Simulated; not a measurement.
# Charge state 0 of F_i (4-fold void) in BaSnF6 (R-3)

Aim: the structure, spin and electronic states of F_i (4-fold void) in BaSnF6 (R-3) with charge 0. The model is a cell of 64 host atoms with 1 F put in.

Method: plane-wave PAW DFT, PBEsol; relaxation and single points of a defect supercell.

### 1. Starting point

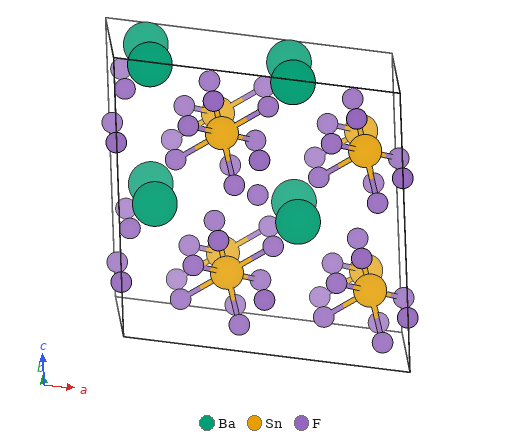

The cell as given, slightly off an axis (barium teal, tin orange, fluorine purple). Bonds to atoms that aren't drawn are left out. Some periodic images of atoms are drawn too.

The cell holds 65 atoms: 8 Ba, 8 Sn and 49 F. Cell: a = 9.874 Å, b = 9.874 Å, c = 9.874 Å, α = 97.5°, β = 97.5°, γ = 97.5°. It derives from BaSnF6 (space group R-3). Nearest the centre at fractional (0.370, 0.311, 0.035): F65 at 0.00 Å, F13 at 1.90 Å, F7 at 1.94 Å, F14 at 2.00 Å, F4 at 2.03 Å, Ba49 at 2.22 Å, F40 at 2.27 Å, Sn2 at 2.66 Å.

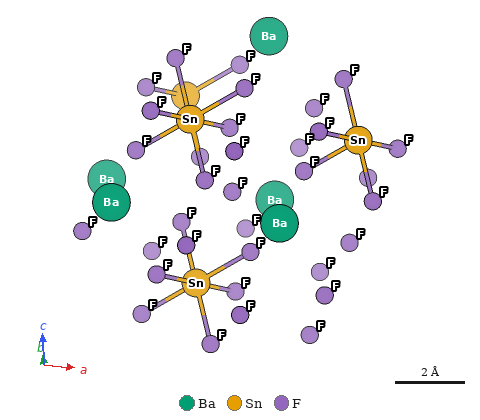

The atoms within 5 Å of the centre. Bonds to atoms that aren't drawn are left out.

Coordinates:

```xyz
65
Lattice="7.4210 4.2845 4.9054 -7.4210 4.2845 4.9054 0.0000 -8.5691 4.9054" Properties=species:S:1:pos:R:3 pbc="T T T"
Ba    0.0000    0.0000    0.0000
Sn    0.0000    0.0000    3.6791
F     0.3280   -1.5173    2.4463
F     1.1500    1.0427    2.4463
F     1.4780   -0.4746    4.9118
F    -1.1500   -1.0427    4.9118
F    -0.3280    1.5173    4.9118
F    -1.4780    0.4746    2.4463
Ba    0.0000   -4.2845    2.4527
Sn    0.0000   -4.2845    6.1318
F     0.3280   -5.8018    4.8990
F     1.1500   -3.2418    4.8990
F     1.4780   -4.7591    7.3646
F    -1.1500   -5.3272    7.3646
F    -0.3280   -2.7673    7.3646
F    -1.4780   -3.8100    4.8990
Ba   -3.7105    2.1423    2.4527
Sn   -3.7105    2.1423    6.1318
F    -3.3825    0.6250    4.8990
F    -2.5605    3.1850    4.8990
F    -2.2325    1.6677    7.3646
F    -4.8605    1.0996    7.3646
F    -4.0385    3.6596    7.3646
F    -5.1885    2.6168    4.8990
Ba   -3.7105   -2.1423    4.9054
Sn   -3.7105   -2.1423    8.5845
F    -3.3825   -3.6596    7.3518
F    -2.5605   -1.0996    7.3518
F    -2.2325   -2.6168    9.8173
F    -4.8605   -3.1850    9.8173
F    -4.0385   -0.6250    9.8173
F    -5.1885   -1.6677    7.3518
Ba    3.7105    2.1423    2.4527
Sn    3.7105    2.1423    6.1318
F     4.0385    0.6250    4.8990
F     4.8605    3.1850    4.8990
F     5.1885    1.6677    7.3646
F     2.5605    1.0996    7.3646
F     3.3825    3.6596    7.3646
F     2.2325    2.6168    4.8990
Ba    3.7105   -2.1423    4.9054
Sn    3.7105   -2.1423    8.5845
F     4.0385   -3.6596    7.3518
F     4.8605   -1.0996    7.3518
F     5.1885   -2.6168    9.8173
F     2.5605   -3.1850    9.8173
F     3.3825   -0.6250    9.8173
F     2.2325   -1.6677    7.3518
Ba    0.0000    4.2845    4.9054
Sn    0.0000    4.2845    8.5845
F     0.3280    2.7673    7.3518
F     1.1500    5.3272    7.3518
F     1.4780    3.8100    9.8173
F    -1.1500    3.2418    9.8173
F    -0.3280    5.8018    9.8173
F    -1.4780    4.7591    7.3518
Ba    0.0000    0.0000    7.3582
Sn    0.0000    0.0000   11.0372
F     0.3280   -1.5173    9.8045
F     1.1500    1.0427    9.8045
F     1.4780   -0.4746   12.2700
F    -1.1500   -1.0427   12.2700
F    -0.3280    1.5173   12.2700
F    -1.4780    0.4746    9.8045
F     0.4366    2.6145    3.5086
```

Known beforehand: the electronic dielectric constant, (2.44, 2.44, 2.55), and the static one, (10.54, 10.54, 10.08), from a response run on this crystal (DFPT, PBEsol) at that run's own cell.

The cell's shortest repeat is 9.9 Å.

The total moment is held at 1 μB.

### 2. Relaxation, PBEsol

Each atom starts 0.05 Å or so off its site in a random direction. Forces are taken at one point at (¼, ¼, ¼). The electron count is odd, so at least one spin is unpaired; this run locks the moment at 1 μB.

q0_M1.relax/input.yaml reads:

```yaml
crystal:
  lattice:
    - [3.71051528, 2.14226698, 2.45272063]
    - [-3.71051528, 2.14226698, 2.45272063]
    - [0.0, -4.28453401, 2.45272058]
  atoms:
    - { symbol: Ba, position: [0.0, 0.0, 0.0] }
    - { symbol: Sn, position: [0.5, 0.5, 0.5] }
    - { symbol: F, position: [0.25862019, 0.17021854, 0.56854978] }
    - { symbol: F, position: [0.56854978, 0.25862019, 0.17021854] }
    - { symbol: F, position: [0.82978146, 0.43145022, 0.74137981] }
    - { symbol: F, position: [0.43145022, 0.74137981, 0.82978146] }
    - { symbol: F, position: [0.74137981, 0.82978146, 0.43145022] }
    - { symbol: F, position: [0.17021854, 0.56854978, 0.25862019] }
  supercell: [2, 2, 2]
  defects:
    - { interstitial: { symbol: F, position: [0.369532, 0.310699, 0.035007] } }
basis:
  ecutwfc: 420
  xc_grid: 2
hamiltonian:
  xc: pbesol
kpoints:
  mp_grid: { grid: [1, 1, 1], shift: [0.25, 0.25, 0.25] }
magnetization:
  spin_polarized: true
  initial_magnetization: 1
  spin_locking: { lock_magnetization: hard }
scf:
  occupations: { method: fixed }
  max_iter: 60
output:
  forces: true
  charged_corrections:
    epsilon: [2.44, 2.44, 2.55]
    static_epsilon: [10.54, 10.54, 10.08]
relax:
  f_tol: 0.02
  max_steps: 80
  random_displacement: { amplitude: 0.05, seed: 1043 }
checkpoint:
  write: "../q0_M1.relax.run"
  compress: false
  write_wavefunctions: true
  write_every: 100000
```

Launch:

```bash
$ dft run input.yaml --threads 4 --pin off --max-ram 7536MiB --backend cpu --events-out ev --progress --plain --runs-dir out
```

Numbers of over 12 decimals in the logs are rounded to 6 here.

The log of the run:

```text
[... repeated set-up lines and file paths are left out, and long positions are rounded to six places ...]
Engine: dft, aarch64-unknown-linux-gnu
Pseudopotentials: kind: paw
Pseudopotential: Ba, paw, valence charge 10, recommended cutoff 420 eV (normal), Ba.paw
Pseudopotential: Sn, paw, valence charge 14, recommended cutoff 420 eV (normal), Sn.paw
Pseudopotential: F, paw, valence charge 7, recommended cutoff 420 eV (normal), F.paw
Functional definition: PBEsol
  exchange = pbesol_x
  correlation = pbesol_c
Crystal: 65 atoms, lattice volume = 935.830 Å³
Basis set: ecut = 420 eV, 18341 PW (Γ), exchange–correlation on 144×144×144 points (8 copies of the dense FFT grid, shifted against one another)
Bands: 333, of which v1, the nominal top of the filled ones, is band 268 counted from 1 (267 counted from 0)
Symmetry: 1 space group operations
k-points: 1
Non-local potential: Ba, projectors of the file, l = 0: 3, l = 1: 2, l = 2: 2, l = 3: 2
Non-local potential: Sn, projectors of the file, l = 0: 2, l = 1: 2, l = 2: 2, l = 3: 2
Non-local potential: F, projectors of the file, l = 0: 2, l = 1: 2, l = 2: 1
PAW form: soft (Blöchl's): semilocal exchange-correlation on the pseudo side does not see the compensation charge
PAW frozen core: Ba, regenerated for the run's functional, and the local potential with it (the file was generated under x = pbe(κ = 0.804, μ = 0.219515), c = pbe(β = 0.066725))
PAW frozen core: Sn, regenerated for the run's functional, and the local potential with it (the file was generated under x = pbe(κ = 0.804, μ = 0.219515), c = pbe(β = 0.066725))
PAW frozen core: F, regenerated for the run's functional, and the local potential with it (the file was generated under x = pbe(κ = 0.804, μ = 0.219515), c = pbe(β = 0.066725))
PAW one-centre angular grid: Ba, 194 points (default); XC on 64 Gauss nodes
PAW one-centre angular grid: Sn, 590 points (default); XC on 64 Gauss nodes
PAW one-centre angular grid: F, 110 points (default); XC on 64 Gauss nodes
Initial density: superposition of atomic densities (chi_scale 0.1, normalization cell, long waves kept (reshape's long-wave potential 0.21 eV rms))
Starting moments: Σ|m| = 1 μB on 65 of 65 sites
Initial wavefunctions: pseudopotential atomic-orbital guess
Functional: x = pbesol(κ = 0.804, μ = 0.123457), c = pbesol(β = 0.046)
SCF iter   1: F=—  HF=-133814.905561 eV  |F-HF|=—  |Δ(HF+E_count)|=         —  Δρ=5.82e-2 (↑5.40e-2 ↓5.82e-2)  dr2=1.05e2  dr2_m=8.96e-1  M=1.000 μB ∫|m|=1.089 μB  β_m=0.30  ethr=3.10e-3  ⟨swp⟩=6.0  Hψ=2507  notcnv=0  defer=120
preconditioner: auto → Resta (q_TF=auto, 2.486 Å⁻¹)  ε∞=3.7  [insulator: Δε(μ)=0.891 eV  Ē_g=16.699 eV  n_scr=230 (ndim 8)  ℏωp=27.7 eV  f_vac=0.000  ε∞_Penn≈3.7]
spin=Collinear: Resta preconditioning applied to the charge; magnetization (m = ρ↑ − ρ↓) channel mixes plain (no charge-response kernel on spin).
SCF iter   2: F=—  HF=-133791.300040 eV  |F-HF|=—  |Δ(HF+E_count)|=    2.36e1  Δρ=2.84e-2 (↑2.60e-2 ↓2.84e-2)  dr2=3.08e1  dr2_m=6.04e-1  M=1.000 μB ∫|m|=1.184 μB  β_m=0.43  ethr=3.10e-3  ⟨swp⟩=4.0  Hψ=1231  notcnv=0  defer=124
SCF iter   3: F=—  HF=-133781.122147 eV  |F-HF|=—  |Δ(HF+E_count)|=    1.02e1  Δρ=1.19e-2 (↑9.96e-3 ↓1.19e-2)  dr2=6.91e0  dr2_m=1.47e-1  M=1.000 μB ∫|m|=1.106 μB  β_m=0.60  ethr=3.10e-3  ⟨swp⟩=3.0  Hψ=1162  notcnv=0  defer=125
SCF iter   4: F=—  HF=-133778.220535 eV  |F-HF|=—  |Δ(HF+E_count)|=    2.90e0  Δρ=7.94e-3 (↑4.89e-3 ↓7.94e-3)  dr2=1.14e0  dr2_m=4.27e-2  M=1.000 μB ∫|m|=1.098 μB  β_m=0.55  ethr=1.29e-3  ⟨swp⟩=3.0  Hψ=1192  notcnv=0  defer=123
SCF iter   5: F=—  HF=-133778.021965 eV  |F-HF|=—  |Δ(HF+E_count)|=   1.99e-1  Δρ=2.64e-3 (↑2.07e-3 ↓2.64e-3)  dr2=1.81e-1  dr2_m=3.96e-3  M=1.000 μB ∫|m|=1.097 μB  β_m=0.67  ethr=2.14e-4  ⟨swp⟩=2.5  Hψ=1242  notcnv=0  defer=127
SCF iter   6: F=—  HF=-133778.040736 eV  |F-HF|=—  |Δ(HF+E_count)|=   1.88e-2  Δρ=1.78e-3 (↑1.43e-3 ↓1.78e-3)  dr2=6.58e-2  dr2_m=1.58e-3  M=1.000 μB ∫|m|=1.099 μB  β_m=0.60  ethr=3.39e-5  ⟨swp⟩=3.0  Hψ=1080  notcnv=0  defer=127
SCF iter   7: F=—  HF=-133778.034578 eV  |F-HF|=—  |Δ(HF+E_count)|=   6.16e-3  Δρ=4.75e-4 (↑3.43e-4 ↓4.75e-4)  dr2=5.17e-3  dr2_m=1.84e-4  M=1.000 μB ∫|m|=1.098 μB  β_m=0.65  ethr=1.23e-5  ⟨swp⟩=3.0  Hψ=1160  notcnv=0  defer=127
SCF iter   8: F=—  HF=-133778.036961 eV  |F-HF|=—  |Δ(HF+E_count)|=   2.38e-3  Δρ=3.16e-4 (↑2.03e-4 ↓3.16e-4)  dr2=1.72e-3  dr2_m=6.27e-5  M=1.000 μB ∫|m|=1.097 μB  β_m=0.59  ethr=9.67e-7  ⟨swp⟩=2.0  Hψ=1136  notcnv=0  defer=127
SCF iter   9: F=—  HF=-133778.037225 eV  |F-HF|=—  |Δ(HF+E_count)|=   2.64e-4  Δρ=8.01e-5 (↑5.98e-5 ↓8.01e-5)  dr2=1.24e-4  dr2_m=5.17e-6  M=1.000 μB ∫|m|=1.097 μB  β_m=0.72  ethr=3.22e-7  ⟨swp⟩=2.0  Hψ=1072  notcnv=0  defer=127
SCF iter  10: F=—  HF=-133778.037386 eV  |F-HF|=—  |Δ(HF+E_count)|=   1.61e-4  Δρ=2.85e-5 (↑2.49e-5 ↓2.85e-5)  dr2=1.77e-5  dr2_m=3.21e-7  M=1.000 μB ∫|m|=1.096 μB  β_m=0.70  ethr=2.32e-8  ⟨swp⟩=2.0  Hψ=1075  notcnv=0  defer=127
SCF iter  11: F=-133778.037393 eV  HF=-133778.037393 eV  |F-HF|=6.70e-7  |Δ(HF+E_count)|=   7.33e-6  Δρ=1.37e-5 (↑1.28e-5 ↓1.37e-5)  dr2=4.13e-6  dr2_m=4.73e-8  M=1.000 μB ∫|m|=1.096 μB  ethr=1.87e-9  ⟨swp⟩=4.0  Hψ=2030  notcnv=0
SCF 1 converged in 11 iterations: F = -133778.037393 eV  dr2 = 4.13e-6
  greatest PAW one-centre occupation: 0.998 electrons in one spin orbital (limit 2), on the Sn atom at site 1 (counted from 0), in its partial waves of l = 2
relax step   1: F+E_penalty+E_count = -133778.03739275 eV  Δ(F+E_penalty+E_count) = +0.000e0 eV  max|allowed force component| = 2.154e0 eV/Å  Δτ_max = 0.0000 Å  (11 SCF iters, dr2 threshold 1.00e-5 eV, accepted)
[... the SCF cycles and remarks between the steps are left out from here to the last step ...]
relax step   2: F+E_penalty+E_count = -133779.65617452 eV  Δ(F+E_penalty+E_count) = -1.619e0 eV  max|allowed force component| = 8.311e-1 eV/Å  Δτ_max = 0.1949 Å  (7 SCF iters, dr2 threshold 1.00e-4 eV, accepted)
relax step   3: F+E_penalty+E_count = -133780.08981684 eV  Δ(F+E_penalty+E_count) = -4.336e-1 eV  max|allowed force component| = 3.783e-1 eV/Å  Δτ_max = 0.2000 Å  (8 SCF iters, dr2 threshold 4.32e-5 eV, accepted)
relax step   4: F+E_penalty+E_count = -133780.21722861 eV  Δ(F+E_penalty+E_count) = -1.274e-1 eV  max|allowed force component| = 2.643e-1 eV/Å  Δτ_max = 0.2000 Å  (8 SCF iters, dr2 threshold 2.13e-5 eV, accepted)
relax step   5: F+E_penalty+E_count = -133780.24942704 eV  Δ(F+E_penalty+E_count) = -3.220e-2 eV  max|allowed force component| = 5.195e-1 eV/Å  Δτ_max = 0.1950 Å  (9 SCF iters, dr2 threshold 1.45e-5 eV, accepted)
relax step   6: F+E_penalty+E_count = -133780.28686449 eV  Δ(F+E_penalty+E_count) = -3.744e-2 eV  max|allowed force component| = 3.673e-1 eV/Å  Δτ_max = 0.2000 Å  (8 SCF iters, dr2 threshold 1.00e-4 eV, accepted)
relax step   7: F+E_penalty+E_count = -133780.31208592 eV  Δ(F+E_penalty+E_count) = -2.522e-2 eV  max|allowed force component| = 2.460e-1 eV/Å  Δτ_max = 0.2000 Å  (8 SCF iters, dr2 threshold 6.74e-5 eV, accepted)
relax step   8: F+E_penalty+E_count = -133780.31931768 eV  Δ(F+E_penalty+E_count) = -7.232e-3 eV  max|allowed force component| = 1.230e-1 eV/Å  Δτ_max = 0.1291 Å  (7 SCF iters, dr2 threshold 2.71e-5 eV, accepted)
relax step   9: F+E_penalty+E_count = -133780.32551009 eV  Δ(F+E_penalty+E_count) = -6.192e-3 eV  max|allowed force component| = 2.899e-2 eV/Å  Δτ_max = 0.0913 Å  (9 SCF iters, dr2 threshold 3.78e-6 eV, accepted)
SCF iter   1: F=—  HF=-133780.321730 eV  |F-HF|=—  |Δ(HF+E_count)|=         —  Δρ=2.13e-3 (↑7.83e-4 ↓2.13e-3)  dr2=1.63e-2  dr2_m=1.11e-2  M=1.000 μB ∫|m|=1.105 μB  β_m=0.30  ethr=2.67e-5  ⟨swp⟩=5.0  Hψ=1434  notcnv=0  defer=127
SCF iter   2: F=—  HF=-133780.323347 eV  |F-HF|=—  |Δ(HF+E_count)|=   1.62e-3  Δρ=1.40e-3 (↑5.61e-4 ↓1.40e-3)  dr2=4.56e-3  dr2_m=5.17e-3  M=1.000 μB ∫|m|=1.105 μB  β_m=0.46  ethr=3.04e-6  ⟨swp⟩=2.0  Hψ=1239  notcnv=0  defer=127
SCF iter   3: F=—  HF=-133780.326060 eV  |F-HF|=—  |Δ(HF+E_count)|=   2.71e-3  Δρ=7.44e-4 (↑2.30e-4 ↓7.44e-4)  dr2=3.32e-3  dr2_m=1.27e-3  M=1.000 μB ∫|m|=1.105 μB  β_m=0.47  ethr=8.53e-7  ⟨swp⟩=2.0  Hψ=1075  notcnv=0  defer=119
SCF iter   4: F=—  HF=-133780.326392 eV  |F-HF|=—  |Δ(HF+E_count)|=   3.32e-4  Δρ=8.70e-5 (↑4.98e-5 ↓8.70e-5)  dr2=5.78e-5  dr2_m=1.93e-5  M=1.000 μB ∫|m|=1.105 μB  β_m=0.57  ethr=6.21e-7  ⟨swp⟩=2.0  Hψ=1074  notcnv=0  defer=115
SCF iter   5: F=—  HF=-133780.326800 eV  |F-HF|=—  |Δ(HF+E_count)|=   4.08e-4  Δρ=4.07e-5 (↑2.26e-5 ↓4.07e-5)  dr2=1.78e-5  dr2_m=3.19e-6  M=1.000 μB ∫|m|=1.105 μB  β_m=0.59  ethr=1.08e-8  ⟨swp⟩=2.0  Hψ=1071  notcnv=0  defer=114
SCF iter   6: F=—  HF=-133780.326800 eV  |F-HF|=—  |Δ(HF+E_count)|=   1.43e-7  Δρ=1.55e-5 (↑7.15e-6 ↓1.55e-5)  dr2=2.79e-6  dr2_m=4.85e-7  M=1.000 μB ∫|m|=1.105 μB  β_m=0.64  ethr=3.33e-9  ⟨swp⟩=2.0  Hψ=1071  notcnv=0  defer=114
SCF iter   7: F=—  HF=-133780.326800 eV  |F-HF|=—  |Δ(HF+E_count)|=   2.88e-7  Δρ=6.64e-6 (↑3.86e-6 ↓6.64e-6)  dr2=7.38e-7  dr2_m=5.80e-8  M=1.000 μB ∫|m|=1.105 μB  β_m=0.62  ethr=5.21e-10  ⟨swp⟩=2.0  Hψ=1071  notcnv=0  defer=114
iter 8 did not close the SCF: its close was put off for a magnetic moment that had not settled (scf_convergence_deferred on its scf_iter line)
SCF iter   8: F=-133780.326800 eV  HF=-133780.326800 eV  |F-HF|=7.63e-9  |Δ(HF+E_count)|=   5.07e-8  Δρ=2.12e-6 (↑1.35e-6 ↓2.12e-6)  dr2=7.56e-8  dr2_m=5.36e-9  M=1.000 μB ∫|m|=1.105 μB  β_m=0.68  ethr=1.87e-11  ⟨swp⟩=3.0  Hψ=2308  notcnv=0
SCF iter   9: F=-133780.326800 eV  HF=-133780.326800 eV  |F-HF|=1.14e-8  |Δ(HF+E_count)|=   2.39e-8  Δρ=1.16e-6 (↑7.92e-7 ↓1.16e-6)  dr2=2.34e-8  dr2_m=1.23e-9  M=1.000 μB ∫|m|=1.105 μB  ethr=1.41e-11  ⟨swp⟩=2.0  Hψ=1885  notcnv=0
SCF 10 converged in 9 iterations: F = -133780.326800 eV  dr2 = 2.34e-8
relax step  10: F+E_penalty+E_count = -133780.32680014 eV  Δ(F+E_penalty+E_count) = -1.290e-3 eV  max|allowed force component| = 1.877e-2 eV/Å  Δτ_max = 0.0254 Å  (9 SCF iters, accepted)
NSCF: frozen V_eff on 1 k-points
the band table was solved once a step of the walk had ended and its energy, with any forces and stress, was formed, with the checks that follow a solve (2977 applications of the Hamiltonian). They found nothing against the state; [...]
SCF converged after 9 iterations
Stability checked in part: among states of this total moment the steps that led to this state did not find it unstable. No probe was made; neither looks for a lower state of another moment (fixed_total_moment; see scf.lower_state_search)
Magnetization: 1.0000 μB (268.0000 up, 267.0000 down)
Absolute magnetization: 1.1069 μB (∫|ρ↑−ρ↓|, with the PAW one-centre terms)
Spin contamination: 0.0021 ħ² per cell (⟨S²⟩ above its minimum at these occupations)
Per-site moments (μB) at R_I (Å): [(0.000151977, 1.115377), (-0.00176442, 0.811488), (0.00452905, 0.819515), [... 62 left out ...]
Free energy (F): -133780.326800 eV
Harris-Foulkes:  -133780.326800 eV  (|F-HF|=1.14e-8)
Internal energy: -133780.326800 eV  (E = F + TS)
E sigma→0 (E₀):  -133780.326800 eV
Fermi energy:    3.469367 (↑ 3.465367, ↓ 3.469367) eV
--- Per-component energies (eV) ---
  E_band       = -2796.520203
  E_kinetic    = 12961.045290
  E_local      = -40584.343038  (includes V_loc(G=0)·N_el)
  E_nonlocal   = 3864.266632
  E_hartree    = 17139.526297
  E_xc         = -8191.453371
  E_vxc        = -6797.503852  (∫ρ·V_xc dr)
  E_paw        = -83236.885479  (= ΣΔE_a)
  E_vpaw       = -6519.136027  (= ΣTr[D̂ρ^β])
  E_aug_tail   = 0.099221  (compensation charges beyond the density's cutoff)
  E_ewald      = -35738.152225
  E_core_change = 5.569872  (= ΣΔE_core)
  E_smearing   = -0.000000  (= −TS)
  E_closure    = -0.000000  (closes the sum)
  Σ components = -133780.326800   (vs F -133780.326800, Δ=0.00e0)
--- Forces (eV/Å), atoms counted from 1 ---
  atom   1  Ba     0.00002179     0.00113988    -0.00133234
  atom   2  Sn    -0.00080392    -0.01435886    -0.00423646
  [... 1 atom left out ...]
  atom   4  F      0.00358941     0.00593048     0.00201598
  [... 2 atoms left out ...]
  atom   7  F     -0.00853043    -0.00251596    -0.00950711
  atom   8  F      0.00081009     0.00071189    -0.00250455
  [... 1 atom left out ...]
  atom  10  Sn    -0.00161123     0.00691620     0.00259484
  [... 2 atoms left out ...]
  atom  13  F      0.00083904    -0.00646678     0.00405107
  atom  14  F      0.00219670    -0.00230834     0.00293401
  [... 25 atoms left out ...]
  atom  40  F     -0.00247238     0.00043357    -0.00189897
  [... 8 atoms left out ...]
  atom  49  Ba     0.00039262     0.00466451     0.00236544
  [... 15 atoms left out ...]
  atom  65  F      0.00749714     0.01877115     0.00362466
  max |Σ_I F_I| component: 5.47e-5 eV/Å
--- Band table (eV) ---
  k-point 0 ↑: bands = ["-19.5604", "-19.5363", "-19.5133", "-19.4971", [... 325 left out ...] "15.0419", "15.2229", "15.2974", "15.3778"]
  k-point 0 ↓: bands = ["-19.5569", "-19.5281", "-19.5111", "-19.4944", [... 325 left out ...] "15.0479", "15.2259", "15.2986", "15.3862"]
--- Relaxed structure (10 steps of the walk, 10 accepted, 0 SCFs on fresh bases) ---
  F+E_penalty+E_count = -133780.32680014 eV   max|allowed force component| = 1.877e-2 eV/Å
  atoms:
    - { symbol: Ba, position: [0.001613, -0.004176, 0.000154] }
    - { symbol: Sn, position: [0.243396, 0.247529, 0.250151] }
    [... 1 atom left out ...]
    - { symbol: F, position: [0.268408, 0.104688, 0.092228] }
    [... 2 atoms left out ...]
    - { symbol: F, position: [0.333392, 0.463057, 0.279331] }
    - { symbol: F, position: [0.083447, 0.282989, 0.126090] }
    [... 1 atom left out ...]
    - { symbol: Sn, position: [0.246622, 0.248096, 0.747112] }
    [... 2 atoms left out ...]
    - { symbol: F, position: [0.409874, 0.216331, 0.872353] }
    - { symbol: F, position: [0.201760, 0.372783, 0.901652] }
    [... 25 atoms left out ...]
    - { symbol: F, position: [0.599059, 0.280861, 0.116050] }
    [... 8 atoms left out ...]
    - { symbol: Ba, position: [0.509486, 0.506873, -0.013881] }
    [... 15 atoms left out ...]
    - { symbol: F, position: [0.366875, 0.341000, 0.119480] }
```

Wall time 7.6 min (4 threads of Arm Neoverse V1, shared host); peak memory 3.4 GiB; 30 min of CPU time.

(Continued in part 2 of 2.)

[Logs are printed without paths, hosts, clocks, repeated set-up lines and the standing remarks that a program may print on its own settings, such as how far it seeks lower states.]

[Hosts, paths, dates, database ids (printed as entryN), source tags and the programs' standing remarks are cut or masked in the printed files.]

[A defect's name tells the site on which it was built; relaxed atoms can leave that site.]

[For some hosts the program warned that the k-mesh of the response run may be too coarse for force constants and the static dielectric constant; such warnings are not shown here.]
